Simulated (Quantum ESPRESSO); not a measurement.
# BP (F-43m): functionals and potentials for phonons

Wanted: the same phonon run on BP (F-43m) at several levels.

Main program and level: Quantum ESPRESSO 7.5; DFT LDA, scalar-relativistic, plane waves, PseudoDojo norm-conserving pseudopotentials.

**Measured values to reproduce.**

“Thermal expansion coefficients of high thermal conducting BAs and BP materials” (2019, arxiv:1906.04101) reports for BP, zinc blende, by single-crystal XRD (Mo K-alpha) (metal-flux-grown single crystal, 100 K): lattice constant a (cubic a at 100 K) 4.5383 ± 0.0008 Å.

“Boron phosphide under pressure: in situ study by Raman scattering and X-ray diffraction” (2015, arxiv:1505.05714) reports for BP, zinc blende, by Raman scattering, 514.5 nm, backscattering (synthetic BP; powder or crystal not specified, 300 K): Raman mode (TO at Gamma (T2), ambient spectrum) 794 cm⁻¹ [very weak band; the pressure fit in the same paper quotes about 797 cm-1].

Most raw output is cut from this account.

## Step 1: Starting point

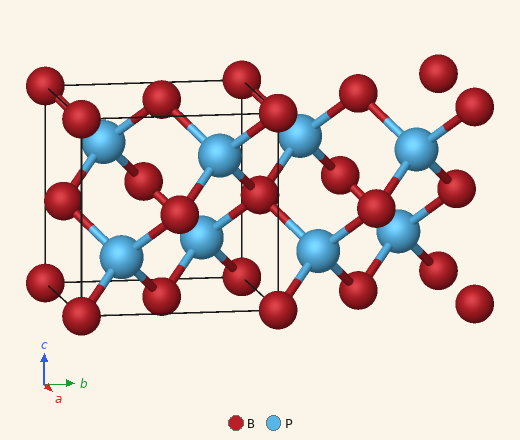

The cell as given, slightly off an axis (boron red, phosphorus blue). 1×2×1 cells are drawn. This picture shows the conventional cell, with its axes. Bonds to atoms that aren't drawn are left out. Some periodic images of atoms are drawn too.

## Step 2: A first look

Before anything dear is run, a loose run with smearing shows whether this is a metal and how far the cell is from rest.

probe.in reads:

```
 &control
    calculation='scf',
    prefix='x',
    outdir='./tmp',
    pseudo_dir='./pseudo',
    tprnfor=.true.,
    tstress=.true.,
    verbosity='high',
 /
 &system
    ibrav=0,
    nat=2,
    ntyp=2,
    ecutwfc=76.0,
    occupations='smearing',
    smearing='gaussian',
    degauss=0.01,
 /
 &electrons
    conv_thr=1.0d-07,
    mixing_beta=0.7,
    electron_maxstep=100,
 /
ATOMIC_SPECIES
 B      10.8100  B.upf
 P      30.9738  P.upf
CELL_PARAMETERS angstrom
     0.000000000    2.269000000    2.269000000
     2.269000000    0.000000000    2.269000000
     2.269000000    2.269000000    0.000000000
ATOMIC_POSITIONS crystal
 B      0.000000000   0.000000000   0.000000000
 P      0.250000000   0.250000000   0.250000000
K_POINTS automatic
 6 6 6 0 0 0
```

Run with:

```sh
OMP_NUM_THREADS=1 mpirun -n 4 pw.x -nk 4 -in probe.in > probe.out
```

Run time: 1.6 s. Hardware: 4 MPI ranks of Arm Neoverse V1, shared host.

This step gave:

```
volume per atom   : 11.68 Å³
pressure          : -5.467 GPa
gap on the k-mesh : 1.315 eV
```

A gap of 1.3 eV opens on this mesh, so the crystal is taken as an insulator; the start stands at -5.5 GPa.

## Step 3: Relaxing the cell and atoms

The relaxation runs at a cutoff a fifth above that of the response, since stress converges more slowly with the basis than frequencies do. Forces and stress are brought to rest with tight thresholds.

relax.in reads:

```
 &control
    calculation='vc-relax',
    prefix='x',
    outdir='./tmp',
    pseudo_dir='./pseudo',
    tprnfor=.true.,
    tstress=.true.,
    forc_conv_thr=2.0d-05,
    etot_conv_thr=1.0d-07,
    nstep=40,
 /
 &system
    ibrav=0,
    nat=2,
    ntyp=2,
    ecutwfc=91,
    occupations='fixed',
    nbnd=6,
 /
 &electrons
    conv_thr=1.0d-11,
    mixing_beta=0.7,
    electron_maxstep=100,
 /
 &ions
 /
 &cell
    press_conv_thr=0.2,
 /
ATOMIC_SPECIES
 B      10.8100  B.upf
 P      30.9738  P.upf
CELL_PARAMETERS angstrom
     0.000000000    2.269000000    2.269000000
     2.269000000    0.000000000    2.269000000
     2.269000000    2.269000000    0.000000000
ATOMIC_POSITIONS crystal
 B      0.000000000   0.000000000   0.000000000
 P      0.250000000   0.250000000   0.250000000
K_POINTS automatic
 8 8 8 0 0 0
```

Run with:

```sh
OMP_NUM_THREADS=1 mpirun -n 4 pw.x -nk 4 -in relax.in > relax.out
```

It took 12 s on 4 MPI ranks; 47 s of CPU time.

Step by step:

| step | energy less that of the first step (eV) | largest force (eV/Å) | pressure (GPa) | volume (Å³) |
| --- | --- | --- | --- | --- |
| 1 | 0.0000 | 0.0000 | -5.54 | 23.36 |
| 2 | -0.0134 | 0.0000 | -0.93 | 22.71 |
| 3 | -0.0138 | 0.0000 | 0.04 | 22.58 |
| 4 | -0.0138 | 0.0000 | 0.00 | 22.59 |
| 5 | -0.0137 | 0.0000 | 0.00 | 22.59 |

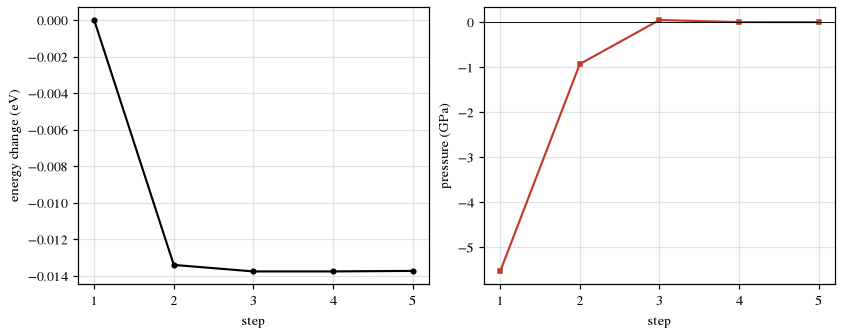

Energy and pressure along the relaxation.

| conventional cell, symmetrised | before | after | change |
| --- | --- | --- | --- |
| a (Å) | 4.538 | 4.487 | -1.1 % |
| b (Å) | 4.538 | 4.487 | -1.1 % |
| c (Å) | 4.538 | 4.487 | -1.1 % |
| volume (Å³/atom) | 11.68 | 11.29 | -3.3 % |

The relaxed structure:

```cif
data_structure
_symmetry_space_group_name_H-M 'P 1'
_symmetry_Int_Tables_number 1
_cell_length_a 3.1730
_cell_length_b 3.1730
_cell_length_c 3.1730
_cell_angle_alpha 60.000
_cell_angle_beta 60.000
_cell_angle_gamma 60.000
_cell_volume 22.59
loop_
_atom_site_label
_atom_site_type_symbol
_atom_site_fract_x
_atom_site_fract_y
_atom_site_fract_z
_atom_site_occupancy
B1 B 0.00000 0.00000 0.00000 1
P2 P 0.25000 0.25000 0.25000 1
```

The last row of the table of steps is pw.x's closing run on a basis chosen anew for the final cell, so its energy can jump.

This step gave:

```
volume per atom   : 11.29 Å³
pressure          : -0.001 GPa
gap on the k-mesh : 1.196 eV
```

The volume changes by -3.3 % from the cell with which this run began.

## Step 4: Ground state

Perturbation theory inherits every error of the wavefunctions, so the threshold is set near the limit of the arithmetic. With a gap, occupations are fixed, which also allows the response to an electric field.

scf.in reads:

```
 &control
    calculation='scf',
    prefix='x',
    outdir='./tmp',
    pseudo_dir='./pseudo',
    tprnfor=.true.,
    tstress=.true.,
 /
 &system
    ibrav=0,
    nat=2,
    ntyp=2,
    ecutwfc=76.0,
    occupations='fixed',
    nbnd=6,
 /
 &electrons
    conv_thr=1.0d-12,
    mixing_beta=0.7,
    electron_maxstep=100,
 /
ATOMIC_SPECIES
 B      10.8100  B.upf
 P      30.9738  P.upf
CELL_PARAMETERS angstrom
     0.000000000    2.243617474    2.243617474
     2.243617474    0.000000000    2.243617474
     2.243617474    2.243617474    0.000000000
ATOMIC_POSITIONS crystal
 B      0.000000000   0.000000000   0.000000000
 P      0.250000000   0.250000000   0.250000000
K_POINTS automatic
 8 8 8 0 0 0
```

Run with:

```sh
OMP_NUM_THREADS=1 mpirun -n 4 pw.x -nk 4 -in scf.in > scf.out
```

It took 2.8 s on 4 MPI ranks.

Read from the output:

```yaml
pressure: -0.04400 GPa
```

The cell stands at -0.044 GPa, close enough for phonons.

## Step 5: Linear response at Γ

At q = 0 one unit cell holds all displacements; symmetry groups them into irreducible representations that are solved one by one. The response to a field gives ε∞ and the Born charges, which polar modes need.

ph.in reads:

```
phonons
 &inputph
    prefix='x',
    outdir='./tmp',
    fildyn='g.dyn',
    tr2_ph=1.0d-18,
    epsil=.true.,
 /
0.000000000000 0.000000000000 0.000000000000
```

Run with:

```sh
OMP_NUM_THREADS=1 mpirun -n 4 ph.x -nk 4 -in ph.in > ph.out
```

Wall time 30 s (4 MPI ranks); 1.9 min of CPU time.

Numbers from this step:

- miss of the charge sum rule: 0.07311 e
- largest acoustic frequency at the zone centre before the sum rule: -0.45 cm⁻¹
- highest optical zone-centre mode (no LO-TO term): 821.4 cm⁻¹
- lowest optical zone-centre mode: 821.4 cm⁻¹
- mean high-frequency dielectric constant: 9.461
- largest Born charge in size (third of the trace): 0.6768 e

Born charge (rows field, columns displacement), before the sum rule (e), principal values of the symmetric part by kind of site:

| atom | atoms with these values | low | middle | high | mean |
| --- | --- | --- | --- | --- | --- |
| B1 | 1 | -0.6768 | -0.6768 | -0.6768 | -0.6768 |
| P2 | 1 | 0.6037 | 0.6037 | 0.6037 | 0.6037 |

In full for P2:

```
0.6037 0.0000 0.0000
0.0000 0.6037 0.0000
0.0000 0.0000 0.6037
```

High-frequency dielectric tensor:

```
9.46 0.00 0.00
0.00 9.46 0.00
0.00 0.00 9.46
```

The acoustic modes at Γ come out as far as 0.5 cm⁻¹ from zero, where they should vanish, a small numerical error; the Born charges miss their sum rule by 0.073 e, too much: mesh or cutoff is short for the field response.

## Step 6: Zone-centre analysis

A rigid shift of the crystal must cost nothing, but grids and finite bases break this; the acoustic sum rule is imposed before the matrix is diagonalised again. With Born charges the intensities follow, and the static dielectric tensor.

dynmat.in reads:

```
 &input
    fildyn='g.dyn',
    asr='simple',
    fileig='dynmat.eig',
    lperm=.true.,
 /
```

Run with:

```sh
dynmat.x -in dynmat.in > dynmat.out
```

Wall time 0.46 s (1 thread).

Read from the output:

| Item | Value |
| --- | --- |
| mean static dielectric constant | 9.626 |

Unit eigenvectors of the mass-weighted matrix after the sum rule; no LO-TO term. The modes at Γ (shares of kinetic energy by element, %):

| mode | frequency (cm⁻¹) | symmetry | B % | P % |
| --- | --- | --- | --- | --- |
| 1 | 0.0 | acoustic | 26 | 74 |
| 2 | 0.0 | acoustic | 26 | 74 |
| 3 | 0.0 | acoustic | 26 | 74 |
| 4 | 821.4 | T2 | 74 | 26 |
| 5 | 821.4 | T2 | 74 | 26 |
| 6 | 821.4 | T2 | 74 | 26 |

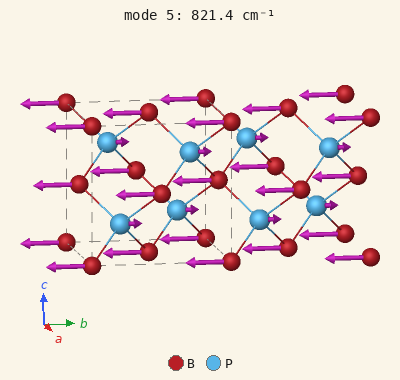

Displacement patterns of mode 5 at Γ; arrows are exaggerated. Bonds to atoms that aren't drawn are left out. 1×2×1 conventional cells are drawn. Some periodic images of atoms are drawn too.

Degenerate modes summed, no LO-TO term. Infrared lines, with heights relative to the strongest:

| position (cm⁻¹) | lines merged | label | IR intensity, relative |
| --- | --- | --- | --- |
| 821 | 3 | T2 | 100 |

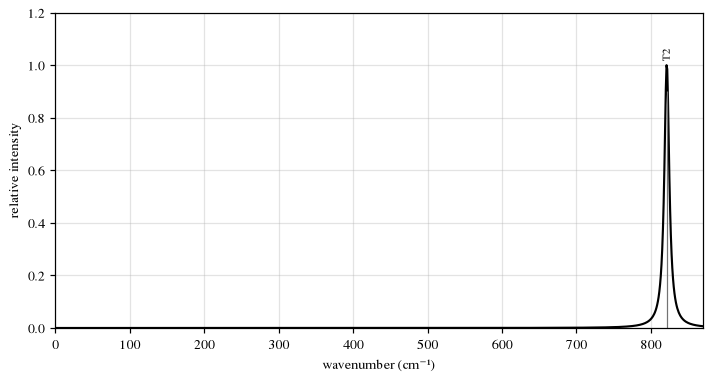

The infrared spectrum, broadened with Lorentzians of width 8 cm⁻¹; bars mark the lines.

Static dielectric tensor (ions relaxed, fixed cell):

```
9.63 0.00 0.00
0.00 9.63 0.00
0.00 0.00 9.63
```

The rule moves no optical mode by more than 0.1 cm⁻¹.

## Step 7: The LO-TO splitting (1 0 0)

A longitudinal polar mode sets up a macroscopic field that stiffens it; the term hangs on the direction from which q goes to zero.

dynmat.in reads:

```
 &input
    fildyn='g.dyn',
    asr='simple',
    fileig='dynmat.eig',
    q(1)=1.0,
    q(2)=0.0,
    q(3)=0.0,
 /
```

Run with:

```sh
dynmat.x -in dynmat.in > dynmat.out
```

Elapsed: 0.44 s, on 1 thread.

Numbers from this step:

| Quantity | Value |
| --- | --- |
| highest mode moved by the LO-TO term | 828.6 cm⁻¹ |

Zone-centre frequencies as printed; negative means imaginary. Modes:

| mode | frequency (cm⁻¹) |
| --- | --- |
| 1 | 0 |
| 2 | 0 |
| 3 | 0 |
| 4 | 821.4 |
| 5 | 821.4 |
| 6 | 828.6 |

The field moves one mode, from 821 to 829 cm⁻¹; the others stay.

## Step 8: Relaxation, PBE, PseudoDojo NC

Each level has its own equilibrium cell, and frequencies belong to that cell.

The potential files change with the level, under the same file names as before.

This step: DFT PBE, scalar-relativistic, plane waves, PseudoDojo norm-conserving pseudopotentials (Quantum ESPRESSO 7.5).

Changes to relax.in since step 3:

```diff
@@ -33,5 +33,5 @@
 CELL_PARAMETERS angstrom
-     0.000000000    2.269000000    2.269000000
-     2.269000000    0.000000000    2.269000000
-     2.269000000    2.269000000    0.000000000
+     0.000000000    2.243617474    2.243617474
+     2.243617474    0.000000000    2.243617474
+     2.243617474    2.243617474    0.000000000
 ATOMIC_POSITIONS crystal
@@ -40,2 +40,2 @@
 K_POINTS automatic
- 8 8 8 0 0 0
+ 10 10 10 0 0 0
```

Run with:

```sh
OMP_NUM_THREADS=1 mpirun -n 4 pw.x -nk 4 -in relax.in > relax.out
```

The job ended after 19 s (4 MPI ranks; 74 s of CPU time).

Step by step:

| step | energy less that of the first step (eV) | largest force (eV/Å) | pressure (GPa) | volume (Å³) |
| --- | --- | --- | --- | --- |
| 1 | 0.0000 | 0.0000 | 6.94 | 22.59 |
| 2 | -0.0190 | 0.0000 | 0.77 | 23.40 |
| 3 | -0.0193 | 0.0000 | 0.04 | 23.50 |
| 4 | -0.0193 | 0.0000 | 0.00 | 23.51 |
| 5 | -0.0193 | 0.0000 | 0.00 | 23.51 |

| conventional cell, symmetrised | before | after | change |
| --- | --- | --- | --- |
| a (Å) | 4.487 | 4.547 | +1.3 % |
| b (Å) | 4.487 | 4.547 | +1.3 % |
| c (Å) | 4.487 | 4.547 | +1.3 % |
| volume (Å³/atom) | 11.29 | 11.75 | +4.1 % |

Final coordinates:

```cif
data_structure
_symmetry_space_group_name_H-M 'P 1'
_symmetry_Int_Tables_number 1
_cell_length_a 3.2154
_cell_length_b 3.2154
_cell_length_c 3.2154
_cell_angle_alpha 60.000
_cell_angle_beta 60.000
_cell_angle_gamma 60.000
_cell_volume 23.51
loop_
_atom_site_label
_atom_site_type_symbol
_atom_site_fract_x
_atom_site_fract_y
_atom_site_fract_z
_atom_site_occupancy
B1 B 0.00000 0.00000 0.00000 1
P2 P 0.25000 0.25000 0.25000 1
```

Read from the output:

```yaml
volume_per_atom: 11.75 Å³
pressure: -0.001 GPa
gap_on_the_k_mesh: 1.260 eV
```

The volume changes by +4.1 % from the cell with which this run began.

## Step 9: Self-consistent run for the response, PBE, PseudoDojo NC

Changes to scf.in since step 4:

```diff
@@ -25,5 +25,5 @@
 CELL_PARAMETERS angstrom
-     0.000000000    2.243617474    2.243617474
-     2.243617474    0.000000000    2.243617474
-     2.243617474    2.243617474    0.000000000
+     0.000000000    2.273648700    2.273648700
+     2.273648700    0.000000000    2.273648700
+     2.273648700    2.273648700    0.000000000
 ATOMIC_POSITIONS crystal
```

Run with:

```sh
OMP_NUM_THREADS=1 mpirun -n 4 pw.x -nk 4 -in scf.in > scf.out
```

The job ended after 3.2 s (4 MPI ranks; 13 s of CPU time).

Read from the output:

```yaml
pressure: -0.002 GPa
gap_on_the_k_mesh: 1.288 eV
```

## Step 10: Linear response at Γ, PBE, PseudoDojo NC

It starts from a fresh copy of the ground state of step 9.

ph.in is that of step 5.

Run with:

```sh
OMP_NUM_THREADS=1 mpirun -n 4 ph.x -nk 4 -in ph.in > ph.out
```

It took 33 s on 4 MPI ranks; 2.2 min of CPU time.

This step gave:

```yaml
miss_of_the_charge_sum_rule: 0.06992 e
largest_acoustic_frequency_at_the_zone_centre_before_the_sum_rule: -0.83 cm⁻¹
highest_optical_zone_centre_mode_no_lo_to_term: 800.2 cm⁻¹
lowest_optical_zone_centre_mode: 800.2 cm⁻¹
mean_high_frequency_dielectric_constant: 9.435
largest_born_charge_in_size_third_of_the_trace: 0.5316 e
```

Born charge (rows field, columns displacement), before the sum rule (e), principal values of the symmetric part by kind of site:

| atom | atoms with these values | low | middle | high | mean |
| --- | --- | --- | --- | --- | --- |
| B1 | 1 | -0.5316 | -0.5316 | -0.5316 | -0.5316 |
| P2 | 1 | 0.4616 | 0.4616 | 0.4616 | 0.4616 |

In full for P2:

```
0.4616 0.0000 0.0000
0.0000 0.4616 0.0000
0.0000 0.0000 0.4616
```

The acoustic modes at Γ come out as far as 0.8 cm⁻¹ from zero, where they should vanish, a small numerical error; the Born charges miss their sum rule by 0.070 e, too much: mesh or cutoff is short for the field response.

## Step 11: Modes with the sum rule, PBE, PseudoDojo NC

dynmat.in reads:

```
 &input
    fildyn='g.dyn',
    asr='simple',
    fileig='dynmat.eig',
    lperm=.true.,
 /
```

Run with:

```sh
dynmat.x -in dynmat.in > dynmat.out
```

Wall time 0.44 s (1 thread).

Numbers from this step:

```
mean static dielectric constant : 9.536
```

Unit eigenvectors of the mass-weighted matrix after the sum rule; no LO-TO term. Modes at Γ, with each element's share of the kinetic energy:

| mode | frequency (cm⁻¹) | symmetry | B % | P % |
| --- | --- | --- | --- | --- |
| 1 | 0.0 | acoustic | 26 | 74 |
| 2 | 0.0 | acoustic | 26 | 74 |
| 3 | 0.0 | acoustic | 26 | 74 |
| 4 | 800.2 | T2 | 74 | 26 |
| 5 | 800.2 | T2 | 74 | 26 |
| 6 | 800.2 | T2 | 74 | 26 |

With PBE and PseudoDojo NC the highest optical mode lies at 800 cm⁻¹, -2.6 % from the first level, in a cell 4.1 % larger.

## Step 12: Check by a frozen phonon, PBE, PseudoDojo NC

The atoms are moved along one mode, by 0.015 Å at most in any Cartesian component, and the restoring forces give its frequency without the response code: a check of the response kernel of this functional.

frozen.in reads:

```
 &control
    calculation='scf',
    prefix='x',
    outdir='./tmp',
    pseudo_dir='./pseudo',
    tprnfor=.true.,
 /
 &system
    ibrav=0,
    nat=2,
    ntyp=2,
    ecutwfc=76.0,
    occupations='fixed',
    nbnd=6,
 /
 &electrons
    conv_thr=1.0d-11,
    mixing_beta=0.7,
    electron_maxstep=100,
 /
ATOMIC_SPECIES
 B      10.8100  B.upf
 P      30.9738  P.upf
CELL_PARAMETERS angstrom
     0.000000000    2.273648700    2.273648700
     2.273648700    0.000000000    2.273648700
     2.273648700    2.273648700    0.000000000
ATOMIC_POSITIONS crystal
 B      0.003298663  -0.003298663   0.003298663
 P      0.248848864   0.251151136   0.248848864
K_POINTS automatic
 8 8 8 0 0 0
```

Run with:

```sh
OMP_NUM_THREADS=1 mpirun -n 4 pw.x -nk 4 -in frozen.in > frozen.out
```

It took 6.5 s on 4 MPI ranks; 26 s of CPU time.

Read from the output:

| Property | Result |
| --- | --- |
| gap on the k-mesh | 1.129 eV |
| frequency from the forces | 800.1 cm⁻¹ |
| frequency from linear response | 800.2 cm⁻¹ |

The forces give 800.1 cm⁻¹ against 800.2 cm⁻¹ from linear response after the sum rule.

## Step 13: Modes along a direction of q (0 0 1)

dynmat.in reads:

```
 &input
    fildyn='g.dyn',
    asr='simple',
    fileig='dynmat.eig',
    q(1)=0.0,
    q(2)=0.0,
    q(3)=1.0,
 /
```

Run with:

```sh
dynmat.x -in dynmat.in > dynmat.out
```

Run time: 0.45 s. Hardware: 1 thread.

Numbers from this step:

| Quantity | Value |
| --- | --- |
| highest mode moved by the LO-TO term | 804.5 cm⁻¹ |

Zone-centre frequencies as printed; negative means imaginary. Modes:

| mode | frequency (cm⁻¹) |
| --- | --- |
| 1 | 0 |
| 2 | 0 |
| 3 | 0 |
| 4 | 800.2 |
| 5 | 800.2 |
| 6 | 804.5 |

The field moves one mode, from 800 to 804 cm⁻¹; the others stay.

## Step 14: Relaxation, PBEsol, PseudoDojo NC

The potential files change with the level, under the same file names as before.

This step: DFT PBEsol, scalar-relativistic, plane waves, PseudoDojo norm-conserving pseudopotentials (Quantum ESPRESSO 7.5).

relax.in is that of step 8.

Run with:

```sh
OMP_NUM_THREADS=1 mpirun -n 4 pw.x -nk 4 -in relax.in > relax.out
```

The job ended after 17 s (4 MPI ranks).

The steps of the relaxation:

| step | energy less that of the first step (eV) | largest force (eV/Å) | pressure (GPa) | volume (Å³) |
| --- | --- | --- | --- | --- |
| 1 | 0.0000 | 0.0000 | 3.92 | 22.59 |
| 2 | -0.0060 | 0.0000 | 0.40 | 23.04 |
| 3 | -0.0061 | 0.0000 | 0.01 | 23.10 |
| 4 | -0.0061 | 0.0000 | 0.00 | 23.10 |
| 5 | -0.0061 | 0.0000 | 0.00 | 23.10 |

| conventional cell, symmetrised | before | after | change |
| --- | --- | --- | --- |
| a (Å) | 4.487 | 4.521 | +0.7 % |
| b (Å) | 4.487 | 4.521 | +0.7 % |
| c (Å) | 4.487 | 4.521 | +0.7 % |
| volume (Å³/atom) | 11.29 | 11.55 | +2.3 % |

Final coordinates:

```
B P
1.0
     0.00000    2.26033    2.26033
     2.26033    0.00000    2.26033
     2.26033    2.26033    0.00000
B P
1 1
Direct
  0.00000 0.00000 0.00000
  0.25000 0.25000 0.25000
```

Read from the output:

```yaml
volume_per_atom: 11.55 Å³
pressure: 0.001 GPa
gap_on_the_k_mesh: 1.123 eV
```

The volume changes by +2.3 % from the cell with which this run began.

## Step 15: Self-consistent run for the response, PBEsol, PseudoDojo NC

Changes to scf.in since step 9:

```diff
@@ -25,5 +25,5 @@
 CELL_PARAMETERS angstrom
-     0.000000000    2.273648700    2.273648700
-     2.273648700    0.000000000    2.273648700
-     2.273648700    2.273648700    0.000000000
+     0.000000000    2.260328701    2.260328701
+     2.260328701    0.000000000    2.260328701
+     2.260328701    2.260328701    0.000000000
 ATOMIC_POSITIONS crystal
```

Run with:

```sh
OMP_NUM_THREADS=1 mpirun -n 4 pw.x -nk 4 -in scf.in > scf.out
```

Wall time 3.1 s (4 MPI ranks).

Numbers from this step:

- pressure: 0.002 GPa
- gap on the k-mesh: 1.156 eV

## Step 16: Zone-centre response, PBEsol, PseudoDojo NC

It starts from a fresh copy of the ground state of step 15.

ph.in is that of step 10.

Run with:

```sh
OMP_NUM_THREADS=1 mpirun -n 4 ph.x -nk 4 -in ph.in > ph.out
```

Elapsed: 32 s, on 4 MPI ranks; 2.1 min of CPU time.

This step gave:

```
miss of the charge sum rule                                       : 0.0766 e
largest acoustic frequency at the zone centre before the sum rule : -5.49 cm⁻¹
highest optical zone-centre mode (no LO-TO term)                  : 811.6 cm⁻¹
lowest optical zone-centre mode                                   : 811.6 cm⁻¹
mean high-frequency dielectric constant                           : 9.609
largest Born charge in size (third of the trace)                  : 0.5955 e
```

(Part 1 of 2 ends here.)

[Host names and launcher messages were left out of these logs when they were recorded.]

[Logs are printed without paths, hosts, clocks, repeated set-up lines and the standing remarks that a program may print on its own settings, such as how far it seeks lower states.]

[Hosts, paths, dates, database ids (printed as entryN), source tags and the programs' standing remarks are cut or masked in the printed files.]
